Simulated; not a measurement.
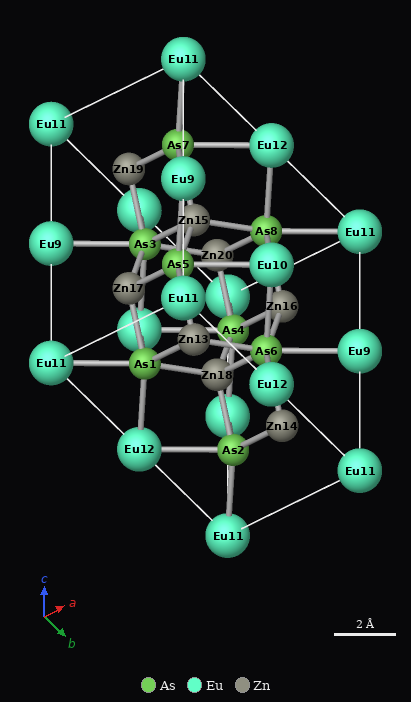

Fig. 1: The structure (ball-and-stick view of the cell of the calculation, seen at an oblique angle; atoms are numbered from 1 in the order of the input). An atom can appear more than once, as a periodic image.

## Run report: EuZn₂As₂, single-point calculation (part 1 of 2)

The run: single-point calculation of EuZn₂As₂ (20 atoms in the cell). Method and program: DFT PBE, scalar-relativistic, plane waves, PAW, spin-polarised.

The structure derives from a Materials Project entry. It belongs to a series of runs on one base structure; here: the perfect crystal in a cell of 20 atoms. Figures and captions count atoms from 1; the log counts them from 0 in places.

**Output**
```
Eu: projections on atomic orbitals take those of the free atom [Kr 4d10] 4f7 5s2 5p6 5d0 6s2, of charge +0.00 (hamiltonian.pseudopotentials.projection_atoms); the dataset's partial waves leave at most 1.0e-3 of an orbital's norm unspanned inside its sphere
Engine: dft, x86_64-unknown-linux-gnu
Pseudopotentials: kind: paw
Pseudopotential: As, paw, valence charge 15, recommended cutoff 420 eV (normal), As.paw
Pseudopotential: Eu, paw, valence charge 17, recommended cutoff 420 eV (normal), Eu.paw
Pseudopotential: Zn, paw, valence charge 12, recommended cutoff 420 eV (normal), Zn.paw
Functional definition: PBE
  parameter kappa = 0.804
  parameter beta = 0.06672455060314922
  exchange = pbe_x(kappa = kappa, mu = beta*pi^2/3)
  correlation = pbe_c(beta = beta)
Crystal: 20 atoms, lattice volume = 440.919 Å³
Basis set: ecut = 420 eV, 8669 PW (Γ), exchange–correlation on 96×120×120 points (8 copies of the dense FFT grid, shifted against one another)
Bands: 189, of which v1, the nominal top of the filled ones, is band 142 counted from 1 (141 counted from 0)
Symmetry: 48 space group operations
Space group: P-3m1 (ITA 164), of the structure as read, at distance tolerance 7.6e-5 Å
Magnetic group: BNS 164.85 (UNI 1315), of the structure as read, at distance tolerance 7.6e-5 Å
k-points: 7 of 27
Non-local potential: As, projectors of the file, l = 0: 2, l = 1: 2, l = 2: 3, l = 3: 1
Non-local potential: Eu, projectors of the file, l = 0: 3, l = 1: 2, l = 2: 2, l = 3: 3
Non-local potential: Zn, projectors of the file, l = 0: 2, l = 1: 2, l = 2: 3, l = 3: 1
PAW form: soft (Blöchl's): semilocal exchange-correlation on the pseudo side does not see the compensation charge
PAW one-centre angular grid: As, 590 points (default); XC on 64 Gauss nodes
PAW one-centre angular grid: Eu, 590 points (default); XC on 64 Gauss nodes
PAW one-centre angular grid: Zn, 590 points (default); XC on 64 Gauss nodes
Initial density: superposition of atomic densities (chi_scale 0.1, normalization cell)
Starting moments: Σ|m| = 29.8 μB on 4 of 20 sites
Initial wavefunctions: pseudopotential atomic-orbital guess
Functional: x = pbe(κ = 0.804, μ = 0.2195149727645171), c = pbe(β = 0.06672455060314922)
SCF iter   1: F=—  HF=-100478.216620 eV  |F-HF|=—  |Δ(HF+E_count)|=         —  Δρ=1.89e-1 (↑1.89e-1 ↓1.38e-1)  dr2=3.58e1  dr2_m=1.06e2  M=28.000 μB ∫|m|=30.164 μB  β_m=1.00  ethr=3.10e-3  ⟨swp⟩=6.0  Hψ=10290  notcnv=0  defer=1
preconditioner: auto → Resta (q_TF=auto, 2.535 Å⁻¹)  ε∞=8.2  [insulator: Δε(μ)=0.163 eV  Ē_g=9.210 eV  σ=0.050 eV  W_gap=0.98  n_scr=130 (ndim 8)  ℏωp=24.8 eV  f_vac=0.013  D(μ)=0.22/eV (n_scr^D=0)  ε∞_Penn≈8.2]
spin=Collinear: Resta preconditioning applied to the charge; magnetization (m = ρ↑ − ρ↓) channel mixes plain (no charge-response kernel on spin).
SCF iter   2: F=—  HF=-100452.566443 eV  |F-HF|=—  |Δ(HF+E_count)|=    2.57e1  Δρ=3.31e-2 (↑3.31e-2 ↓2.01e-2)  dr2=9.00e0  dr2_m=2.12e0  M=28.000 μB ∫|m|=29.041 μB  β_m=1.00  ethr=3.10e-3  ⟨swp⟩=3.6  Hψ=6581  notcnv=0  defer=385
preconditioner: auto → Kerker (q_TF=auto, 2.535 Å⁻¹)  [metal: Δε(μ)=0.028 eV  Ē_g=9.970 eV  σ=0.050 eV  W_gap=0.30  n_scr=130 (ndim 8)  ℏωp=24.8 eV  f_vac=0.013  D(μ)=2.09/eV (n_scr^D=8)]
spin=Collinear: Kerker preconditioning applied to the charge; magnetization (m = ρ↑ − ρ↓) channel mixes plain (no charge-response kernel on spin).
SCF iter   3: F=—  HF=-100462.380842 eV  |F-HF|=—  |Δ(HF+E_count)|=    9.81e0  Δρ=1.01e-2 (↑1.01e-2 ↓7.59e-3)  dr2=1.89e0  dr2_m=7.09e-2  M=27.778 μB ∫|m|=28.443 μB  β_m=0.30  ethr=3.10e-3  ⟨swp⟩=3.6  Hψ=4459  notcnv=0  defer=382
SCF iter   4: F=—  HF=-100471.025758 eV  |F-HF|=—  |Δ(HF+E_count)|=    8.64e0  Δρ=1.09e-2 (↑1.09e-2 ↓5.08e-3)  dr2=1.07e0  dr2_m=6.75e-2  M=27.867 μB ∫|m|=28.679 μB  β_m=1.00  ethr=6.66e-4  ⟨swp⟩=4.4  Hψ=4963  notcnv=0  defer=384
SCF iter   5: F=—  HF=-100476.369636 eV  |F-HF|=—  |Δ(HF+E_count)|=    5.34e0  Δρ=4.14e-3 (↑4.14e-3 ↓3.29e-3)  dr2=1.32e-1  dr2_m=3.75e-2  M=27.775 μB ∫|m|=28.330 μB  β_m=0.30  ethr=3.76e-4  ⟨swp⟩=4.1  Hψ=5399  notcnv=0  defer=387
SCF iter   6: F=—  HF=-100478.889562 eV  |F-HF|=—  |Δ(HF+E_count)|=    2.52e0  Δρ=3.19e-3 (↑1.70e-3 ↓3.19e-3)  dr2=4.43e-2  dr2_m=1.62e-2  M=27.778 μB ∫|m|=28.384 μB  β_m=1.00  ethr=4.63e-5  ⟨swp⟩=2.5  Hψ=5006  notcnv=0  defer=389
SCF iter   7: F=—  HF=-100480.096925 eV  |F-HF|=—  |Δ(HF+E_count)|=    1.21e0  Δρ=1.23e-3 (↑1.10e-3 ↓1.23e-3)  dr2=1.91e-2  dr2_m=1.58e-3  M=27.778 μB ∫|m|=28.396 μB  β_m=1.00  ethr=1.56e-5  ⟨swp⟩=3.1  Hψ=5764  notcnv=0  defer=389
SCF iter   8: F=—  HF=-100480.539404 eV  |F-HF|=—  |Δ(HF+E_count)|=   4.42e-1  Δρ=1.13e-3 (↑1.13e-3 ↓5.43e-4)  dr2=3.48e-3  dr2_m=2.27e-3  M=27.778 μB ∫|m|=28.388 μB  β_m=0.30  ethr=6.74e-6  ⟨swp⟩=3.3  Hψ=5264  notcnv=0  defer=386
SCF iter   9: F=—  HF=-100480.740974 eV  |F-HF|=—  |Δ(HF+E_count)|=   2.02e-1  Δρ=5.12e-4 (↑4.05e-4 ↓5.12e-4)  dr2=1.74e-3  dr2_m=5.20e-4  M=27.778 μB ∫|m|=28.404 μB  β_m=1.00  ethr=1.23e-6  ⟨swp⟩=2.3  Hψ=4544  notcnv=0  defer=386
SCF iter  10: F=—  HF=-100480.847437 eV  |F-HF|=—  |Δ(HF+E_count)|=   1.06e-1  Δρ=4.38e-4 (↑4.38e-4 ↓2.12e-4)  dr2=3.90e-4  dr2_m=3.61e-4  M=27.778 μB ∫|m|=28.401 μB  β_m=0.30  ethr=6.13e-7  ⟨swp⟩=2.6  Hψ=4971  notcnv=0  defer=386
Mixer restart at iter 10: flushing history
spin-set hold released at iteration 10 (settled: charge residual and site-moment steps within their bounds): the magnetisation degrees of freedom join the quasi-Newton model from the next iteration; the mixer history was flushed
SCF iter  11: F=—  HF=-100480.894954 eV  |F-HF|=—  |Δ(HF+E_count)|=   4.75e-2  Δρ=2.52e-4 (↑1.87e-4 ↓2.52e-4)  dr2=3.23e-4  dr2_m=1.47e-4  M=27.778 μB ∫|m|=28.406 μB  β_m=0.65  ethr=1.37e-7  ⟨swp⟩=2.3  Hψ=4605  notcnv=0  defer=386
SCF iter  12: F=—  HF=-100480.947799 eV  |F-HF|=—  |Δ(HF+E_count)|=   5.28e-2  Δρ=2.83e-3 (↑2.83e-3 ↓1.26e-4)  dr2=3.06e-2  dr2_m=8.67e-3  M=27.776 μB ∫|m|=28.365 μB  β_m=0.43  ethr=1.14e-7  ⟨swp⟩=3.6  Hψ=6895  notcnv=0  defer=386
SCF iter  13: F=—  HF=-100480.943487 eV  |F-HF|=—  |Δ(HF+E_count)|=   4.31e-3  Δρ=3.97e-4 (↑3.97e-4 ↓1.55e-4)  dr2=2.61e-4  dr2_m=2.98e-4  M=27.778 μB ∫|m|=28.399 μB  β_m=0.67  ethr=1.14e-7  ⟨swp⟩=3.3  Hψ=5246  notcnv=0  defer=383
SCF iter  14: F=—  HF=-100480.943580 eV  |F-HF|=—  |Δ(HF+E_count)|=   9.30e-5  Δρ=2.53e-4 (↑2.53e-4 ↓4.49e-5)  dr2=1.93e-4  dr2_m=8.52e-5  M=27.778 μB ∫|m|=28.400 μB  β_m=0.83  ethr=9.18e-8  ⟨swp⟩=2.1  Hψ=2974  notcnv=0  defer=380
SCF iter  15: F=—  HF=-100480.943565 eV  |F-HF|=—  |Δ(HF+E_count)|=   1.47e-5  Δρ=2.17e-5 (↑2.17e-5 ↓1.46e-5)  dr2=7.24e-6  dr2_m=2.37e-7  M=27.778 μB ∫|m|=28.403 μB  β_m=0.73  ethr=6.80e-8  ⟨swp⟩=2.0  Hψ=2930  notcnv=0  defer=380
SCF iter  16: F=—  HF=-100480.943404 eV  |F-HF|=—  |Δ(HF+E_count)|=   1.61e-4  Δρ=9.55e-6 (↑9.55e-6 ↓9.03e-6)  dr2=3.73e-6  dr2_m=2.10e-8  M=27.778 μB ∫|m|=28.403 μB  β_m=0.86  ethr=2.55e-9  ⟨swp⟩=2.0  Hψ=4329  notcnv=0  defer=380
SCF iter  17: F=—  HF=-100480.943406 eV  |F-HF|=—  |Δ(HF+E_count)|=   2.12e-6  Δρ=1.81e-5 (↑1.81e-5 ↓8.10e-6)  dr2=3.14e-6  dr2_m=2.66e-7  M=27.778 μB ∫|m|=28.403 μB  β_m=0.68  ethr=1.31e-9  ⟨swp⟩=2.0  Hψ=3748  notcnv=0  defer=380
SCF iter  18: F=—  HF=-100480.943406 eV  |F-HF|=—  |Δ(HF+E_count)|=   3.57e-8  Δρ=1.80e-5 (↑1.80e-5 ↓2.65e-6)  dr2=2.47e-6  dr2_m=2.65e-7  M=27.778 μB ∫|m|=28.403 μB  β_m=0.62  ethr=1.10e-9  ⟨swp⟩=2.1  Hψ=4061  notcnv=0  defer=380
SCF iter  19: F=-100480.943406 eV  HF=-100480.943406 eV  |F-HF|=3.45e-8  |Δ(HF+E_count)|=   2.27e-7  Δρ=1.57e-6 (↑1.57e-6 ↓1.18e-6)  dr2=8.46e-8  dr2_m=1.56e-9  M=27.778 μB ∫|m|=28.403 μB  ethr=3.52e-11  ⟨swp⟩=11.2  Hψ=14152  notcnv=0
SCF 1 converged in 19 iterations: F = -100480.943406 eV  dr2 = 8.46e-8
  greatest PAW one-centre occupation: 1.000 electrons in one spin orbital (limit 2), on the Eu atom at site 11 (counted from 0), in its partial waves of l = 0
```

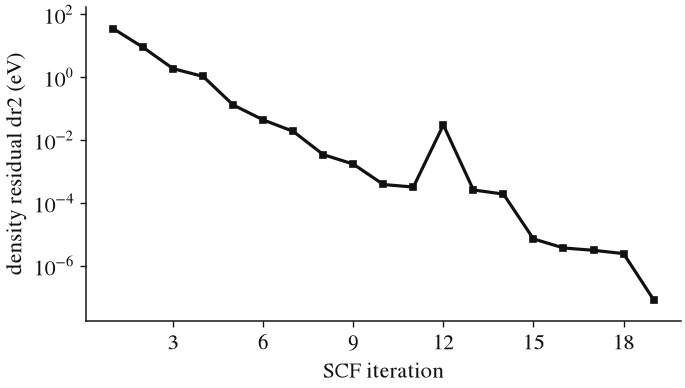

Fig. 2: Convergence of the self-consistent field: density residual dr2 against the SCF iteration. The residual comes down, with one marked jump up, by a factor of about 90, at step 12.

```
SCF converged after 19 iterations
Magnetization: 27.7778 μB (155.8889 up, 128.1111 down)
Absolute magnetization: 28.4078 μB (∫|ρ↑−ρ↓|, with the PAW one-centre terms)
Spin contamination: 0.1027 ħ² per cell (⟨S²⟩ above its minimum at these occupations)
Per-site moments (μB) at R_I (Å): [(-0.024879044595164258, 1.0542517159690892), (-0.024879044595164258, 1.0542517159690892), (-0.024879044595164025, 1.054251715969089), (-0.024879044595164216, 1.0542517159690892), (-0.024879044595164428, 1.054251715969089), (-0.024879044595164514, 1.0542517159690892), (-0.02487904459516455, 1.0542517159690894), (-0.024879044595164223, 1.0542517159690892), (6.764168032569019, 1.2698742994384968), (6.764168032569023, 1.2698742994384966), (6.764168032569019, 1.2698742994384968), (6.764168032569023, 1.2698742994384966), (0.00045462492626944877, 1.0542517159690892), (0.00045462492626965445, 1.0542517159690892), (0.00045462492626946173, 1.054251715969089), (0.0004546249262694998, 1.0542517159690892), (0.0004546249262694424, 1.054251715969089), (0.00045462492626959574, 1.0542517159690892), (0.0004546249262690826, 1.0542517159690894), (0.0004546249262697018, 1.0542517159690892)]
Free energy (F): -100480.943406 eV
Harris-Foulkes:  -100480.943406 eV  (|F-HF|=3.45e-8)
Internal energy: -100480.936110 eV  (E = F + TS)
E sigma→0 (E₀):  -100480.939758 eV
Entropy (-TS):   -0.007296 eV (-0.365 meV/atom)
Fermi energy:    10.718890 eV
--- Per-component energies (eV) ---
  E_band       = -1526.694133
  E_kinetic    = 3292.148818
  E_local      = -35210.308313  (includes V_loc(G=0)·N_el)
  E_nonlocal   = 1422.824507
  E_hartree    = 16517.665185
  E_xc         = -2449.085939
  E_vxc        = -1873.237098  (∫ρ·V_xc dr)
  E_paw        = -54847.136575  (= ΣΔE_a)
  E_vpaw       = -2193.437568  (= ΣTr[D̂ρ^β])
  E_aug_tail   = -0.002646  (compensation charges beyond the density's cutoff)
  E_ewald      = -29207.041148
  E_smearing   = -0.007296  (= −TS)
  E_closure    = 0.000000  (closes the sum)
  Σ components = -100480.943406   (vs F -100480.943406, Δ=0.00e0)
--- Forces (eV/Å), atoms counted from 1 ---
  atom   1  As     0.00000000     0.00000000    -0.00337855
  atom   2  As     0.00000000     0.00000000    -0.00337855
  atom   3  As     0.00000000     0.00000000    -0.00337855
  atom   4  As     0.00000000     0.00000000    -0.00337855
  atom   5  As    -0.00000000    -0.00000000     0.00337855
  atom   6  As    -0.00000000    -0.00000000     0.00337855
  atom   7  As    -0.00000000    -0.00000000     0.00337855
  atom   8  As    -0.00000000    -0.00000000     0.00337855
  atom   9  Eu    -0.00000000     0.00000000     0.00000000
  atom  10  Eu    -0.00000000     0.00000000     0.00000000
  atom  11  Eu    -0.00000000     0.00000000     0.00000000
  atom  12  Eu    -0.00000000     0.00000000     0.00000000
  atom  13  Zn     0.00000000     0.00000000     0.00329706
  atom  14  Zn     0.00000000     0.00000000     0.00329706
  atom  15  Zn     0.00000000    -0.00000000     0.00329706
  atom  16  Zn     0.00000000     0.00000000     0.00329706
  atom  17  Zn    -0.00000000    -0.00000000    -0.00329706
  atom  18  Zn    -0.00000000     0.00000000    -0.00329706
  atom  19  Zn    -0.00000000    -0.00000000    -0.00329706
  atom  20  Zn    -0.00000000     0.00000000    -0.00329706
  max |Σ_I F_I| component: 4.60e-17 eV/Å
--- Stress (GPa, compression-positive) ---
        0.222452       0.000000       0.000000
        0.000000       0.222452       0.000000
        0.000000      -0.000000      -0.088352
  P = ⅓ Tr σ = 0.1189 GPa (1.189 kbar)
--- Band table (eV; the first three rows and the last of 14) ---
  k-point 0 ↑: bands = ["-30.6353", "-30.6280", "-30.6280", "-30.6280", "-24.7941", "-24.7941", "-24.7941", "-24.7940", "-24.7940", "-24.7940", "-24.7940", "-24.7937", "-24.7937", "-24.7937", "-24.7935", "-24.7935", "-24.7935", "-24.7933", "-24.7933", "-24.7933", "-24.7763", "-24.7763", "-24.7763", "-24.7762", "-24.7762", "-24.7761", "-24.7761", "-24.7761", "-24.7761", "-24.7761", "-24.7761", "-24.7758", "-24.7758", "-24.7757", "-24.7757", "-24.7757", "-24.7739", "-24.7738", "-24.7735", "-24.7735",
      "-24.7735", "-24.7735", "-24.7735", "-24.7735", "-9.5663", "-9.5663", "-9.5663", "-9.5300", "-9.4715", "-9.4715", "-9.4715", "-9.4084", "-9.4084", "-9.4084", "-9.3657", "-9.3657", "-1.6362", "-0.5142", "-0.5142", "-0.5142", "-0.4511", "-0.4171", "-0.4171", "-0.4171", "2.8963", "2.8963", "2.9405", "2.9405", "2.9995", "2.9995", "2.9995", "3.0170", "3.0170", "3.0170", "3.0286", "3.0286", "3.0286", "3.0548", "3.0548", "3.0548",
      "3.1055", "3.1055", "3.1055", "3.1320", "3.1320", "3.1507", "3.1507", "3.1507", "3.1657", "3.1657", "3.1657", "3.1810", "3.2109", "3.2498", "3.2498", "3.2498", "3.3027", "3.3027", "3.3027", "3.3156", "3.3156", "3.3884", "3.3884", "3.3884", "4.6871", "4.6871", "4.6871", "5.0511", "5.7194", "5.7194", "5.7194", "7.5022", "7.5022", "7.5022", "7.8512", "7.8512", "7.8512", "7.8764", "7.8764", "7.8764",
      "8.5335", "8.5335", "8.5335", "8.6292", "8.6292", "9.6709", "9.7333", "9.7333", "10.2113", "10.4196", "10.4196", "10.4196", "10.4306", "10.4306", "10.4306", "10.4428", "10.4428", "10.4428", "10.4505", "10.4505", "10.4685", "10.4685", "10.4685", "10.4714", "10.4714", "10.4714", "10.5227", "10.5265", "10.5265", "10.5265", "10.5721", "10.5721", "10.5721", "10.5763", "10.5763", "10.5763", "10.5899", "10.8951", "10.9940", "10.9940",
      "11.1849", "11.9157", "12.4643", "12.4643", "12.8730", "12.8730", "12.8730", "13.0523", "13.0523", "13.0523", "13.3179", "13.3179", "14.5631", "14.5631", "14.5631", "14.6668", "14.6668", "14.7418", "14.7418", "14.7418", "14.9322", "14.9322", "14.9322", "15.4048", "15.4048", "15.4048", "15.6921", "15.6921", "15.6921"]
```

Cost: the PBE single point behind this (20 atoms in its input) needed 13 s of wall time on 8 threads of Intel Xeon 6975P-C (Granite Rapids), with a peak memory of 3.2 GiB. The command was `dft run input.yaml --threads 8 --pin off --max-ram 14336MiB --backend cpu --events-out ev --progress --plain --runs-dir out`. The host was shared, and the program was a development build.
